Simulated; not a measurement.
## Knight shifts in AgB2

Aim: the contact shift that conduction electrons give to the nuclei of AgB2, and how far it is converged.

Calculated with an electronic-structure code; DFT, PBE, plane-wave PAW, default files (PAW set soft_2), collinear spin, scalar-relativistic.

### 1. The structure

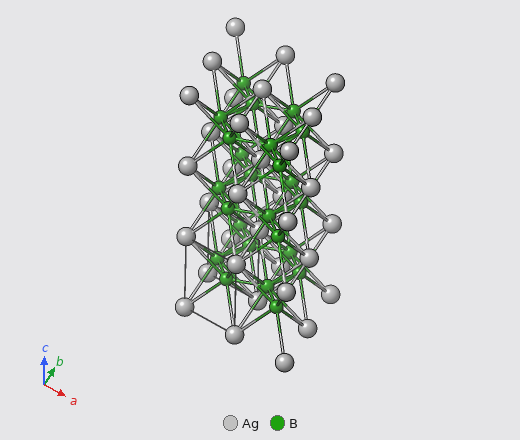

Start, viewed slightly off an axis; silver light grey, boron green. 2×2×3 cells are drawn. Some periodic images of atoms are drawn too.

The cell is an entry of the Crystallography Open Database; it need not be the form that is stable at ambient conditions.

### 2. Applying a field to the spins

A field acting on the spins alone polarises the electrons at the Fermi level, and through exchange the cores. The spin density that this leaves at a nucleus gives the contact field (2μ₀/3) μB ρ_s, and its ratio to B is the isotropic contact shift K; the spin-dipolar anisotropy is not included. The field, 200 T, is far above laboratory fields so that the moment stands clear of numerical noise; it splits the spins by 23 meV, against a smearing of 100 meV. The net moment comes from states near the Fermi level, so the mesh must be dense.

The input, input.yaml:

```yaml
crystal:
  lattice:
    - [3.0, 0.0, 0.0]
    - [-1.5, 2.5980762114, 0.0]
    - [0.0, 0.0, 3.24]
  atoms:
    - { symbol: Ag, position: [0.0, 0.0, 0.0] }
    - { symbol: B, position: [0.6666666667, 0.3333333333, 0.5] }
    - { symbol: B, position: [0.3333333333, 0.6666666667, 0.5] }
kpoints:
  mp_grid: { grid: [17, 17, 13] }
scf:
  lower_state_search: "off"
  occupations: { method: fermi_dirac, width: 0.1 }
  convergence: { dr2_threshold: 1.0e-10 }
hamiltonian:
  xc: pbe
output:
  efg: { contact_densities: true, quadrupole_moments_barn: { B: 0.04059 } }
  forces: false
  dos: { de: 0.02 }
  write_density: true
  write_potential: true
  elf: true
  volumetric_format: npy
magnetization:
  spin_polarized: true
  magnetic_field: 200
```

Started as:

```
$ dft run input.yaml --threads 4 --pin off --max-ram 8192MiB --backend cpu --events-out ev --progress --plain --runs-dir out
```

Numbers of over 12 decimals in the logs are rounded to 6 here.

The program printed:

```text
[a pick of lines, long numbers rounded; other set-up, energy and force rows are left out]
Functional definition: PBE
Basis set: ecut = 420 eV, 491 PW (Γ)
Symmetry: 24 space group operations
k-points: 231 of 3757
SCF iter   1: F=—  HF=-7903.645391 eV  |F-HF|=—  |Δ(HF+E_count)|=         —  Δρ=9.68e-2 (↑9.61e-2 ↓9.68e-2)  dr2=1.53e1  dr2_m=6.87e-5  M=0.012 μB ∫|m|=0.012 μB  β_m=1.00  ethr=3.10e-3  ⟨swp⟩=4.0  Hψ=32700  notcnv=0
preconditioner: auto → none  [metal: Δε(μ)=0.012 eV  Ē_g=11.424 eV  σ=0.100 eV  W_gap=0.03  n_scr=8 (ndim 8)  ℏωp=30.5 eV  f_vac=0.000  D(μ)=1.04/eV (n_scr^D=8)  sad-step TF]
SCF iter   2: F=—  HF=-7901.156821 eV  |F-HF|=—  |Δ(HF+E_count)|=    2.49e0  Δρ=5.41e-2 (↑5.41e-2 ↓5.40e-2)  dr2=5.29e0  dr2_m=2.51e-6  M=0.014 μB ∫|m|=0.014 μB  β_m=1.00  ethr=3.10e-3  ⟨swp⟩=3.1  Hψ=18564  notcnv=0  defer=14
SCF iter   3: F=—  HF=-7898.847000 eV  |F-HF|=—  |Δ(HF+E_count)|=    2.31e0  Δρ=4.06e-2 (↑4.06e-2 ↓2.71e-2)  dr2=1.65e-1  dr2_m=2.18e-1  M=1.083 μB ∫|m|=1.083 μB  ethr=3.10e-3  ⟨swp⟩=3.1  Hψ=16915  notcnv=0  defer=34
SCF iter   4: F=—  HF=-7899.516886 eV  |F-HF|=—  |Δ(HF+E_count)|=         —  Δρ=3.49e-2 (↑2.14e-2 ↓3.49e-2)  dr2=2.73e-1  dr2_m=1.15e-1  M=0.289 μB ∫|m|=0.296 μB  β_m=0.30  ethr=6.60e-4  ⟨swp⟩=2.0  Hψ=13337  notcnv=0  defer=30
SCF iter   5: F=—  HF=-7899.481152 eV  |F-HF|=—  |Δ(HF+E_count)|=   3.57e-2  Δρ=2.39e-2 (↑1.50e-2 ↓2.39e-2)  dr2=7.22e-2  dr2_m=6.49e-2  M=0.257 μB ∫|m|=0.264 μB  β_m=0.30  ethr=6.60e-4  ⟨swp⟩=2.8  Hψ=14502  notcnv=0  defer=30
SCF iter   6: F=—  HF=-7899.489036 eV  |F-HF|=—  |Δ(HF+E_count)|=   7.88e-3  Δρ=1.32e-2 (↑1.26e-2 ↓1.32e-2)  dr2=2.46e-3  dr2_m=3.74e-2  M=0.225 μB ∫|m|=0.231 μB  β_m=0.30  ethr=2.89e-4  ⟨swp⟩=2.2  Hψ=17051  notcnv=0  defer=34
SCF iter   7: F=—  HF=-7899.502940 eV  |F-HF|=—  |Δ(HF+E_count)|=   1.39e-2  Δρ=1.01e-2 (↑9.79e-3 ↓1.01e-2)  dr2=7.21e-4  dr2_m=2.24e-2  M=0.193 μB ∫|m|=0.199 μB  β_m=0.30  ethr=9.84e-6  ⟨swp⟩=2.4  Hψ=12273  notcnv=0  defer=29
SCF iter   8: F=—  HF=-7899.511376 eV  |F-HF|=—  |Δ(HF+E_count)|=   8.44e-3  Δρ=7.72e-3 (↑7.67e-3 ↓7.72e-3)  dr2=2.31e-5  dr2_m=1.37e-2  M=0.166 μB ∫|m|=0.171 μB  β_m=0.30  ethr=2.88e-6  ⟨swp⟩=2.0  Hψ=13461  notcnv=0  defer=29
SCF iter   9: F=—  HF=-7899.515733 eV  |F-HF|=—  |Δ(HF+E_count)|=   4.36e-3  Δρ=6.09e-3 (↑6.05e-3 ↓6.09e-3)  dr2=1.01e-5  dr2_m=8.52e-3  M=0.143 μB ∫|m|=0.149 μB  β_m=0.60  ethr=9.24e-8  ⟨swp⟩=2.0  Hψ=13506  notcnv=0  defer=29
SCF iter  10: F=—  HF=-7899.523853 eV  |F-HF|=—  |Δ(HF+E_count)|=   8.12e-3  Δρ=1.22e-3 (↑1.22e-3 ↓1.19e-3)  dr2=8.52e-5  dr2_m=3.19e-4  M=0.059 μB ∫|m|=0.062 μB  β_m=0.81  ethr=4.02e-8  ⟨swp⟩=3.0  Hψ=17675  notcnv=0  defer=29
SCF iter  11: F=—  HF=-7899.524500 eV  |F-HF|=—  |Δ(HF+E_count)|=   6.47e-4  Δρ=8.53e-4 (↑7.18e-4 ↓8.53e-4)  dr2=5.15e-4  dr2_m=4.29e-5  M=0.038 μB ∫|m|=0.039 μB  β_m=0.65  ethr=4.02e-8  ⟨swp⟩=3.0  Hψ=16745  notcnv=0  defer=26
SCF iter  12: F=—  HF=-7899.524397 eV  |F-HF|=—  |Δ(HF+E_count)|=         —  Δρ=4.89e-4 (↑4.89e-4 ↓4.15e-4)  dr2=1.33e-5  dr2_m=4.48e-5  M=0.015 μB ∫|m|=0.015 μB  β_m=0.65  ethr=4.02e-8  ⟨swp⟩=5.6  Hψ=31618  notcnv=0  defer=20
SCF iter  13: F=—  HF=-7899.524440 eV  |F-HF|=—  |Δ(HF+E_count)|=   4.32e-5  Δρ=3.50e-4 (↑2.84e-4 ↓3.50e-4)  dr2=2.65e-5  dr2_m=1.82e-5  M=0.018 μB ∫|m|=0.018 μB  β_m=0.74  ethr=4.02e-8  ⟨swp⟩=2.0  Hψ=17364  notcnv=0  defer=20
SCF iter  14: F=—  HF=-7899.524470 eV  |F-HF|=—  |Δ(HF+E_count)|=   3.01e-5  Δρ=3.13e-4 (↑3.13e-4 ↓2.63e-4)  dr2=5.98e-5  dr2_m=7.33e-6  M=0.021 μB ∫|m|=0.021 μB  β_m=0.50  ethr=4.02e-8  ⟨swp⟩=2.0  Hψ=13719  notcnv=0  defer=20
SCF iter  15: F=—  HF=-7899.524459 eV  |F-HF|=—  |Δ(HF+E_count)|=   1.08e-5  Δρ=5.85e-5 (↑5.85e-5 ↓5.75e-5)  dr2=6.91e-9  dr2_m=7.78e-7  M=0.024 μB ∫|m|=0.024 μB  β_m=0.75  ethr=4.02e-8  ⟨swp⟩=2.0  Hψ=13634  notcnv=0  defer=20
SCF iter  16: F=—  HF=-7899.524458 eV  |F-HF|=—  |Δ(HF+E_count)|=   1.77e-6  Δρ=9.24e-6 (↑5.42e-6 ↓9.24e-6)  dr2=9.78e-9  dr2_m=1.18e-8  M=0.026 μB ∫|m|=0.026 μB  β_m=0.74  ethr=2.76e-11  ⟨swp⟩=3.0  Hψ=17715  notcnv=0  defer=20
SCF iter  17: F=—  HF=-7899.524458 eV  |F-HF|=—  |Δ(HF+E_count)|=   2.65e-8  Δρ=1.01e-6 (↑9.05e-7 ↓1.01e-6)  dr2=9.01e-11  dr2_m=2.01e-10  M=0.026 μB ∫|m|=0.026 μB  β_m=0.87  ethr=1.00e-12  ⟨swp⟩=2.2  Hψ=27391  notcnv=0
SCF iter  18: F=-7899.524458 eV  HF=-7899.524458 eV  |F-HF|=2.36e-11  |Δ(HF+E_count)|=  3.64e-10  Δρ=3.09e-7 (↑2.36e-7 ↓3.09e-7)  dr2=5.51e-12  dr2_m=1.59e-11  M=0.026 μB ∫|m|=0.026 μB  β_m=0.93  ethr=1.00e-12  ⟨swp⟩=2.4  Hψ=16089  notcnv=0
SCF iter  19: F=-7899.524458 eV  HF=-7899.524458 eV  |F-HF|=1.82e-12  |Δ(HF+E_count)|=  3.37e-11  Δρ=1.90e-8 (↑1.90e-8 ↓1.39e-8)  dr2=1.01e-13  dr2_m=3.83e-14  M=0.026 μB ∫|m|=0.026 μB  ethr=1.00e-12  ⟨swp⟩=1.0  Hψ=17595  notcnv=0
SCF converged after 19 iterations
Magnetization: 0.0257 μB (12.5128 up, 12.4872 down)
Absolute magnetization: 0.0258 μB (∫|ρ↑−ρ↓|, with the PAW one-centre terms)
Per-site moments (μB) at R_I (Å): [(0.00621207, 0.978277), (0.00544312, 0.714471), (0.00544312, 0.714471)]
Free energy (F): -7899.524458 eV
Fermi energy:    18.583160 eV
--- PAW observables at the nuclei: V_zz in 10²¹ V/m², potentials from the cell's mean, atoms counted from 1 ---
  atom   1  Ag V_zz =    -7.082020   η = 0.0000   by run symmetry: allowed
            electrostatic potential = -7483.358496 V   contact ρ = 948405.560377 e/Å³   contact ρ_s (e/Å³): all electrons +0.001032, valence +0.019167
  atom   2  B  V_zz =    +2.702615   η = 0.0000   by run symmetry: allowed   C_q = +2.6525 MHz
            electrostatic potential = -336.154304 V   contact ρ = 487.010756 e/Å³   contact ρ_s (e/Å³): all electrons +0.008409, valence +0.012931
  atom   3  B  V_zz =    +2.702615   η = 0.0000   by run symmetry: allowed   C_q = +2.6525 MHz
            electrostatic potential = -336.154304 V   contact ρ = 487.010756 e/Å³   contact ρ_s (e/Å³): all electrons +0.008409, valence +0.012931
--- Band table (eV; the first three rows and the last of 462) ---
  k-point 0 ↑: bands = ["-74.5319", "-38.0246", "-38.0246", "-37.9835", "4.1463", "11.4036", "11.9292", "11.9292", "13.4881", "13.4881", "15.3096", "19.6047", "19.6047", "24.1490", "24.1490", "24.2484", "25.7198"]
  k-point 1 ↑: bands = ["-74.5319", "-38.0245", "-38.0245", "-37.9850", "4.2246", "11.3504", "11.9588", "11.9588", "13.4400", "13.4400", "15.1024", "19.5307", "19.5307", "24.3105", "24.3105", "24.6469", "25.6852"]
  k-point 2 ↑: bands = ["-74.5317", "-38.0242", "-38.0242", "-37.9890", "4.4555", "11.1579", "12.0431", "12.0431", "13.3108", "13.3108", "14.6319", "19.3249", "19.3249", "24.7712", "24.7712", "25.5935", "25.7158"]
  k-point 230 ↓: bands = ["-74.4944", "-38.0597", "-38.0492", "-37.9652", "8.4928", "8.9568", "11.6860", "11.9795", "12.2376", "14.0167", "17.0059", "17.1709", "17.9653", "18.9169", "21.9632", "29.3242", "30.6388"]
```

Wall time 12 s (4 threads of Arm Neoverse N1, shared host); peak memory 0.42 GiB; 44 s of CPU time.

The moment is 0.0257 μB a cell, a spin susceptibility of 23.9 × 10⁻⁶ emu per mole of atoms. With 7.769 T for 1 e/Å³:

```csv
site,nucleus,contact shift (ppm),from valence states,rest (mostly cores)
Ag,109Ag,40,745,-704
B,11B,327,502,-176
```

The split depends on the files: semicore shells that they treat as valence count in the first part.

### 3. Is the response linear?

The shift is a ratio that holds only while the moment grows in step with the field, so the field is doubled.

Changes to input.yaml since step 2:

```diff
@@ -20,9 +20,4 @@
   forces: false
-  dos: { de: 0.02 }
-  write_density: true
-  write_potential: true
-  elf: true
-  volumetric_format: npy
 magnetization:
   spin_polarized: true
-  magnetic_field: 200
+  magnetic_field: 400
```

The program printed:

```text
[a pick of lines, long numbers rounded; other set-up, energy and force rows are left out]
[...]
Basis set: ecut = 420 eV, 491 PW (Γ)
[... 1 set-up line as in the run before ...]
k-points: 231 of 3757
[...]
SCF converged after 20 iterations
Magnetization: 0.0511 μB (12.5256 up, 12.4744 down)
Absolute magnetization: 0.0513 μB (∫|ρ↑−ρ↓|, with the PAW one-centre terms)
Per-site moments (μB) at R_I (Å): [(0.012380, 0.978277), (0.010825, 0.714471), (0.010825, 0.714471)]
Free energy (F): -7899.524903 eV
Fermi energy:    18.583978 eV
[...]
atom   1  Ag V_zz =    -7.081504   η = 0.0000   by run symmetry: allowed
[...]
atom   2  B  V_zz =    +2.701737   η = 0.0000   by run symmetry: allowed   C_q = +2.6517 MHz
[...]
atom   3  B  V_zz =    +2.701737   η = 0.0000   by run symmetry: allowed   C_q = +2.6517 MHz
[...]
```

It took 12 s on 4 threads; peak memory 0.41 GiB.

The moment goes from 0.0257 to 0.0511 μB, a factor of 1.99, and the shift of Ag from 40 to 52 ppm. The response is linear on all sites, to 3 % of the larger of shift and valence part or 3 ppm; the largest move is +11 ppm, on Ag.

### 4. Other settings

Each row names what differs in the settings from the first run, the PAW files staying the same unless named (PBE, default files (PAW set soft_2), mesh 17×17×13, fermi dirac smearing of 0.1 eV, cutoff 420 eV, 200 T). Shifts in ppm; times on 4 threads of Arm Neoverse N1, shared host.

```csv
run,time,χ_s (10⁻⁶ emu/mol),Ag,B
first run,12 s,23.9,40,327
"mesh 16×16×13, volume × 1.040",11 s,25.9,-127,315
fermi dirac 0.2 eV,10 s,17.4,869,329
```

### 5. What came out

```
109Ag contact shift : 40 ppm
11B contact shift   : 327 ppm
spin susceptibility : 23.9 × 10⁻⁶ emu per mole of atoms
```

The spin part of the Knight shift is 40 ppm on Ag and 327 ppm on B in the first run. For its size, with shifts under 60 ppm counted as 60, Ag moves most with the settings. Widening the smearing to 0.2 eV changes the shift of Ag by +829 ppm. No row of the table has a finer mesh on this cell, so the value may still hold a sampling error. Over the rows of this table on the first cell the shift spans 40 to 869 ppm on Ag and 327 to 329 ppm on B. 2 further runs of this session (failed, refused or on trial settings) are not shown. The orbital shift is left out; on d- and f-block metals such as Ag it can be large.

[Logs are printed without paths, hosts, clocks, repeated set-up lines and the standing remarks that a program may print on its own settings, such as how far it seeks lower states.]

[Hosts, paths, dates, database ids (printed as entryN), source tags and the programs' standing remarks are cut or masked in the printed files.]
